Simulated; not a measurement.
## Field-gradient calculation, with input and output: GaN

GaN (Fm-3m, 2 atoms in the cell), computed with DFT, r2SCAN, plane-wave PAW, default files, scalar-relativistic, frozen cores, no spin polarisation.

It belongs to a series of runs on one base structure; here: functional r2SCAN at the relaxed positions. Figures and captions count atoms from 1; the log counts them from 0 in places.

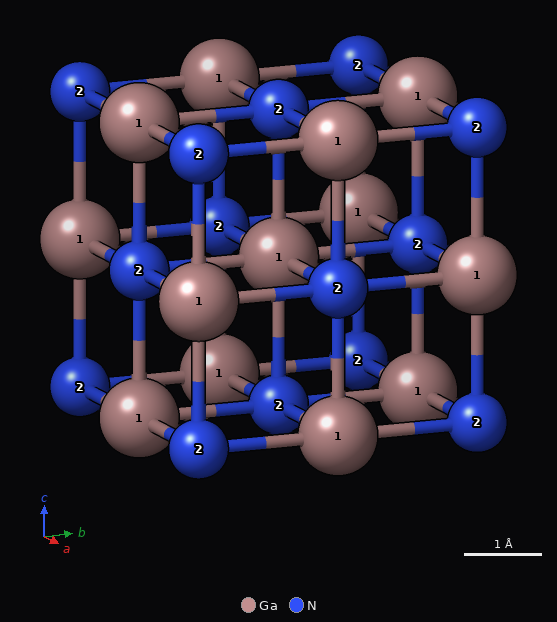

**Figure 1.** The input geometry (ball-and-stick view of the cell 4 times as large as that of the calculation, set on its symmetry axes, seen slightly off an axis; atoms are numbered from 1 in the order of the input).

### Summary

- outcome: converged
- space group (tolerance 0.01 Å): Fm-3m (225)
- electrons treated: 18
- free energy: −4174.9704 eV
- Fermi energy: 17.599 eV
- gap on the k-point mesh: 2.53 eV
- pressure: 60.25 GPa
- field gradient V_zz (10²¹ V/m²): zero at all sites
- largest force (length of the vector), held atoms and coordinates included: under 0.001 eV/Å
- hardware: 1 thread of Intel Xeon @ 2.50GHz (Skylake/Cascade Lake), 189 GiB of memory available, shared host
- wall time: 12 s
- peak memory: 0.38 GiB

The source structure is a doubtful database entry. The cell is under a pressure of 60 GPa at this level, so it is not at its equilibrium volume.

### Input
```yaml
crystal:
  lattice:
    - [0.0, 1.9925, 1.9925]
    - [1.9925, 0.0, 1.9925]
    - [1.9925, 1.9925, 0.0]
  atoms:
    - { symbol: Ga, position: [0.5, 0.5, 0.5] }
    - { symbol: "N", position: [0.0, 0.0, 0.0] }
kpoints:
  mp_grid: { grid: [13, 13, 13] }
scf:
  occupations: { method: fermi_dirac, width: 0.02 }
hamiltonian:
  xc: r2scan
  pseudopotentials: { kind: paw, frozen_core: stored }
output:
  forces: true
  stress: true
  populations: true
  efg: { quadrupole_moments_barn: { Ga: 0.107, "N": 0.02044 } }
  write_density: true
  write_potential: true
  elf: true
  volumetric_format: npy
```

Launch command:
```bash
dft run input.yaml --threads 1 --pin off --max-ram 3072MiB --backend cpu --events-out ev --progress --plain --runs-dir out
```

### The program's output
```
Engine: dft, x86_64-unknown-linux-gnu
Pseudopotentials: kind: paw
Pseudopotential: Ga, paw, valence charge 13, recommended cutoff 500 eV (meta_gga), Ga.paw
Pseudopotential: N, paw, valence charge 5, recommended cutoff 500 eV (meta_gga), N.paw
Functional definition: r2SCAN
  parameter k0 = 0.174
  parameter k1 = 0.065
  parameter a1 = 4.9479
  exchange = r2scan_x(k0 = k0, k1 = k1, a1 = a1)
  correlation = r2scan_c
Crystal: 2 atoms, lattice volume = 15.821 Å³
Basis set: ecut = 500 eV, 411 PW (Γ), exchange–correlation on 96×96×96 points (64 copies of the dense FFT grid, shifted against one another)
Bands: 13, of which v1, the nominal top of the filled ones, is band 9 counted from 1 (8 counted from 0)
Symmetry: 48 space group operations
Space group: Fm-3m (ITA 225), of the structure as read, at distance tolerance 2.5e-5 Å
k-points: 84 of 2197
Non-local potential: Ga, projectors of the file, l = 0: 2, l = 1: 2, l = 2: 3, l = 3: 1
Non-local potential: N, projectors of the file, l = 0: 2, l = 1: 2, l = 2: 1
PAW form: soft (Blöchl's): semilocal exchange-correlation on the pseudo side does not see the compensation charge
PAW frozen core: Ga, as the file was generated: the input asks for it (`frozen_core: stored`)
PAW frozen core: N, as the file was generated: the input asks for it (`frozen_core: stored`)
PAW one-centre angular grid: Ga, 590 points (default); XC on 160 Gauss nodes
PAW one-centre angular grid: N, 302 points (default); XC on 160 Gauss nodes
Initial density: superposition of atomic densities (neutral atoms: chi_scale 0, normalization atom), corrected by the library's trained network
Initial wavefunctions: pseudopotential atomic-orbital guess
Functional: x = r2scan, c = r2scan; τ floored in thin density (d = 2e-4 eV/Å³)
SCF iter   1: F=—  HF=-4174.883550 eV  |F-HF|=—  |Δ(HF+E_count)|=         —  Δρ=1.60e-2  dr2=1.32e-2  dr2_τ=1.62e-1  ethr=1.77e-3  ⟨swp⟩=4.8  Hψ=5747  notcnv=0
preconditioner: auto → none  [insulator: Δε(μ)=2.421 eV  Ē_g=22.362 eV  σ=0.020 eV  W_gap=1.00  n_scr=8 (ndim 8)  ℏωp=39.6 eV  f_vac=0.000  D(μ)=0.00/eV (n_scr^D=0)  ε∞_Penn≈4.1]
SCF iter   2: F=—  HF=-4174.970556 eV  |F-HF|=—  |Δ(HF+E_count)|=   8.70e-2  Δρ=7.73e-3  dr2=6.01e-3  dr2_τ=2.32e-4  ethr=7.33e-5  ⟨swp⟩=2.9  Hψ=3010  notcnv=0
SCF iter   3: F=—  HF=-4174.970312 eV  |F-HF|=—  |Δ(HF+E_count)|=   2.44e-4  Δρ=4.54e-3  dr2=1.02e-3  dr2_τ=1.36e-4  ethr=3.34e-5  ⟨swp⟩=3.1  Hψ=2168  notcnv=0
SCF iter   4: F=—  HF=-4174.970369 eV  |F-HF|=—  |Δ(HF+E_count)|=   5.70e-5  Δρ=6.68e-4  dr2=2.29e-5  dr2_τ=1.27e-5  ethr=5.68e-6  ⟨swp⟩=2.9  Hψ=2099  notcnv=0
SCF iter   5: F=—  HF=-4174.970377 eV  |F-HF|=—  |Δ(HF+E_count)|=   8.04e-6  Δρ=1.18e-4  dr2=1.72e-6  dr2_τ=1.29e-7  ethr=1.27e-7  ⟨swp⟩=2.5  Hψ=1805  notcnv=0
SCF iter   6: F=—  HF=-4174.970377 eV  |F-HF|=—  |Δ(HF+E_count)|=   1.79e-7  Δρ=8.23e-5  dr2=9.44e-7  dr2_τ=6.14e-8  ethr=9.57e-9  ⟨swp⟩=2.0  Hψ=1758  notcnv=0
SCF iter   7: F=—  HF=-4174.970377 eV  |F-HF|=—  |Δ(HF+E_count)|=   1.85e-7  Δρ=3.47e-5  dr2=1.69e-7  dr2_τ=2.03e-9  ethr=5.25e-9  ⟨swp⟩=1.5  Hψ=1170  notcnv=0
SCF iter   8: F=-4174.970377 eV  HF=-4174.970377 eV  |F-HF|=5.35e-9  |Δ(HF+E_count)|=   3.72e-8  Δρ=7.65e-6  dr2=8.51e-9  dr2_τ=1.16e-10  ethr=5.56e-10  ⟨swp⟩=7.8  Hψ=5546  notcnv=0
SCF 1 converged in 8 iterations: F = -4174.970377 eV  dr2 = 8.51e-9
  greatest PAW one-centre occupation: 0.997 electrons in one spin orbital (limit 2), on the Ga atom at site 0 (counted from 0), in its partial waves of l = 2
SCF converged after 8 iterations
Free energy (F): -4174.970377 eV
Harris-Foulkes:  -4174.970377 eV  (|F-HF|=5.35e-9)
Internal energy: -4174.970377 eV  (E = F + TS)
E sigma→0 (E₀):  -4174.970377 eV
Fermi energy:    17.598792 eV
--- Per-component energies (eV) ---
  E_band       = 91.904539
  E_kinetic    = 257.546421
  E_local      = -1520.282950  (includes V_loc(G=0)·N_el)
  E_nonlocal   = 480.643932
  E_hartree    = 736.661233
  E_xc         = -124.701156
  E_vxc        = -147.462648  (∫ρ·V_xc dr)
  E_paw        = -2141.866030  (= ΣΔE_a)
  E_vpaw       = -459.596047  (= ΣTr[D̂ρ^β])
  E_aug_tail   = -0.000046  (compensation charges beyond the density's cutoff)
  E_vtau       = 7.734399  (kinetic-family band-sum trace: ∫τ·v_τ [+ j·A + Jᵃ·Aᵃ] dr)
  E_ewald      = -1862.971781
  E_smearing   = -0.000000  (= −TS)
  E_closure    = -0.000000  (closes the sum)
  Σ components = -4174.970377   (vs F -4174.970377, Δ=0.00e0)
--- Forces (eV/Å), atoms counted from 1 ---
  atom   1  Ga     0.00000000    -0.00000000    -0.00000000
  atom   2  N     -0.00000000    -0.00000000    -0.00000000
  max |Σ_I F_I| component: 2.77e-29 eV/Å
--- Stress (GPa, compression-positive) ---
       60.248646       0.000000       0.000000
        0.000000      60.248646       0.000000
        0.000000      -0.000000      60.248646
  P = ⅓ Tr σ = 60.2486 GPa (602.486 kbar)
--- PAW observables at the nuclei: V_zz in 10²¹ V/m², potentials from the cell's mean, atoms counted from 1 ---
  atom   1  Ga V_zz =    +0.000000   η = 0.0000   by run symmetry: forbidden   C_q = +0.0000 MHz
            electrostatic potential = -4142.380292 V   contact ρ = none
  atom   2  N  V_zz =    -0.000000   η = 0.0000   by run symmetry: forbidden   C_q = -0.0000 MHz
            electrostatic potential = -526.047806 V   contact ρ = none
--- Band table (eV; the first three rows and the last of 84) ---
  k-point 0: bands = ["-3.6747", "1.7989", "1.7989", "1.7989", "1.9230", "1.9230", "15.5712", "15.5712", "15.5712", "21.4188", "32.7519", "32.7519", "32.7519"]
  k-point 1: bands = ["-3.5363", "1.7889", "1.8079", "1.8079", "1.9066", "1.9066", "14.8976", "15.5977", "15.5977", "21.9296", "30.9985", "32.6485", "32.6485"]
  k-point 2: bands = ["-3.1284", "1.7596", "1.7882", "1.7882", "1.9069", "1.9069", "13.3586", "15.6750", "15.6750", "22.9034", "29.1987", "31.7528", "31.7528"]
  k-point 83: bands = ["-0.7589", "1.7284", "1.7285", "1.8196", "2.2262", "4.6903", "9.4251", "10.1413", "11.6294", "23.5662", "28.2764", "28.3324", "29.7901"]
--- Löwdin populations: 2 sites ---
  site symbol       q [e]
     0     Ga     12.0667
     1      N      5.8794
  spilling = 0.002992 (of n_electrons = 18.000000)
```

### File populations.tsv
```
# site	symbol	l	j	q
# orbitals = lowdin
# n_electrons = 18.000000
# spilling = 0.002992
0	Ga	0_4S	-	0.667509
0	Ga	1_4P	-	1.413432
0	Ga	2_3D	-	9.985757
1	N	0_2S	-	1.409700
1	N	1_2P	-	4.469739
```

### File rho_z.tsv
```
# z_ang	rho[e/angstrom^3]
# format = dft-planar-average/11
# lattice	0.000000000	1.992500000	1.992500000
# lattice	1.992500000	0.000000000	1.992500000
# lattice	1.992500000	1.992500000	0.000000000
# sites	2
# site	31	1.992500000	1.992500000	1.992500000
# site	7	0.000000000	0.000000000	0.000000000
0.000000	8.795090e-1
0.117409	8.691163e-1
0.234818	8.373542e-1
0.352228	7.856065e-1
0.469637	7.233693e-1
0.587046	6.710819e-1
0.704455	6.599386e-1
0.821864	7.349186e-1
0.939274	9.544621e-1
1.056683	1.360338e0
1.174092	1.905970e0
1.291501	2.405449e0
1.408910	2.611325e0
1.526319	2.405449e0
1.643729	1.905970e0
1.761138	1.360338e0
1.878547	9.544621e-1
1.995956	7.349186e-1
2.113365	6.599386e-1
2.230775	6.710819e-1
2.348184	7.233693e-1
2.465593	7.856065e-1
2.583002	8.373542e-1
2.700411	8.691163e-1
```

### File v_z.tsv
```
# z_ang	v_es[eV]	v_tot[eV]
# format = dft-planar-average/11
# xc	r2scan
# density_cutoff_ev	2000
# datasets	Ga=:simpson_from_first_knot:soft	N=:simpson_from_first_knot:soft
# lattice	0.000000000	1.992500000	1.992500000
# lattice	1.992500000	0.000000000	1.992500000
# lattice	1.992500000	1.992500000	0.000000000
# sites	2
# site	31	1.992500000	1.992500000	1.992500000
# site	7	0.000000000	0.000000000	0.000000000
0.000000	6.398498e0	-7.936865e0
0.117409	6.561465e0	-7.744168e0
0.234818	6.957947e0	-7.312000e0
0.352228	7.423494e0	-6.814564e0
0.469637	7.863621e0	-6.252755e0
0.587046	8.240688e0	-5.622540e0
0.704455	8.495438e0	-5.023809e0
0.821864	8.521104e0	-4.688514e0
0.939274	8.251490e0	-4.785796e0
1.056683	7.816169e0	-5.073578e0
1.174092	7.455809e0	-5.202117e0
1.291501	7.243071e0	-5.221321e0
1.408910	7.169433e0	-5.234986e0
1.526319	7.243071e0	-5.221321e0
1.643729	7.455809e0	-5.202117e0
1.761138	7.816169e0	-5.073578e0
1.878547	8.251490e0	-4.785796e0
1.995956	8.521104e0	-4.688514e0
2.113365	8.495438e0	-5.023809e0
2.230775	8.240688e0	-5.622540e0
2.348184	7.863621e0	-6.252755e0
2.465593	7.423494e0	-6.814564e0
2.583002	6.957947e0	-7.312000e0
2.700411	6.561465e0	-7.744168e0
```

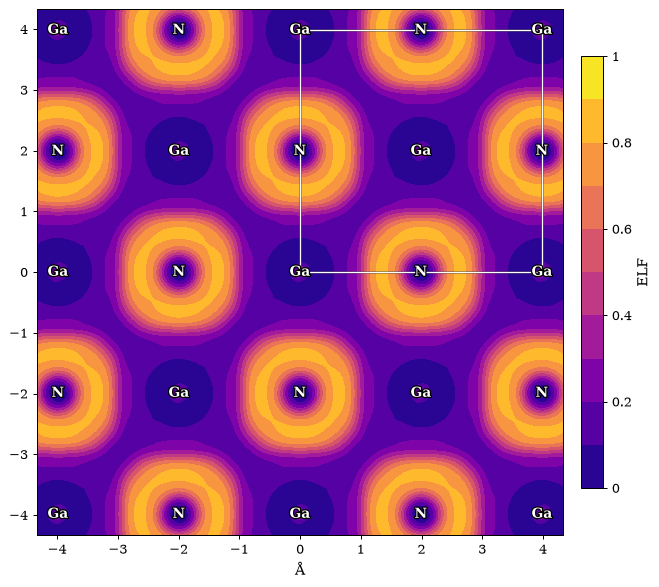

**Figure 2.** ELF on the (001) plane of the conventional cell. Atoms in the plane: Ga and N. Ga–N (1.99 Å): the ELF is about 0.40 at the midpoint. In a PAW calculation such maps are meaningful between the atoms, not at the nuclei.

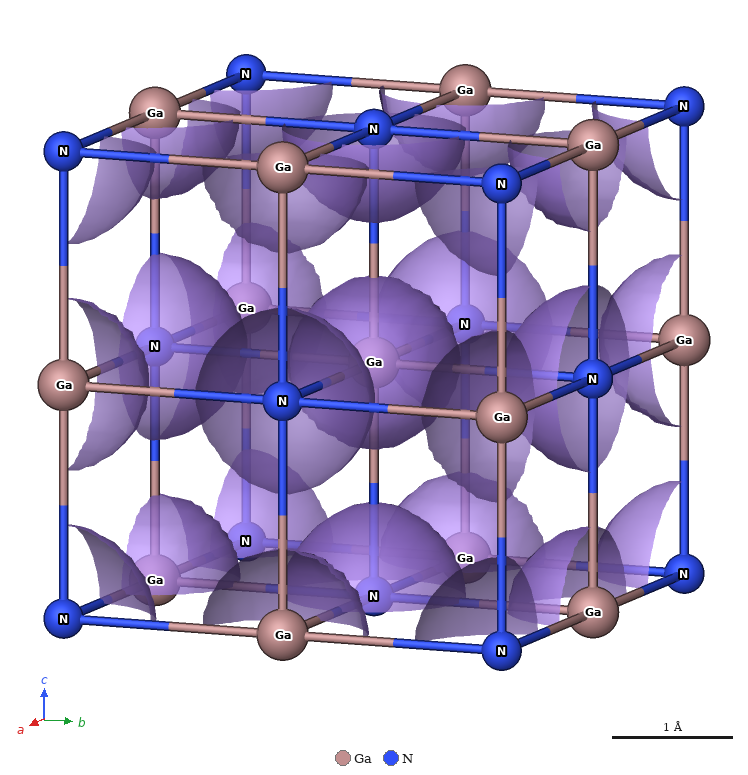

**Figure 3.** Isosurface of the valence pseudo-density at 1 e/Å³ (purple), seen slightly off an axis. Sticks mark near contacts. The outline is the cell set on symmetry axes. At this value the density breaks into separate islands; it holds about 70 % of the electrons treated as valence (semicore included). It is pinched off along the Ga–N (1.99 Å) contacts. On the grid the lowest density along these lines, outside the cores, is 0.64 e/Å³ (Ga–N, 1.99 Å).

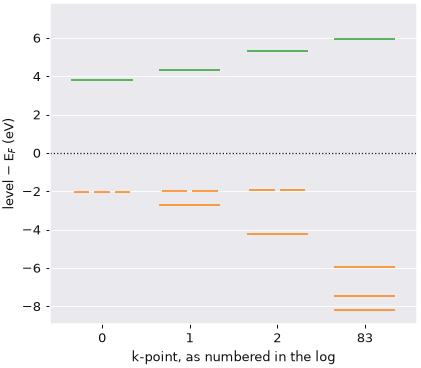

**Figure 4.** Kohn–Sham levels near the Fermi level (dotted) at the few k-points that the log prints; levels within 0.02 eV of each other stand side by side. Among these points the highest filled and lowest empty levels are 5.74 eV apart; the gap on the full mesh, 2.53 eV, has an edge at a point that isn't printed.
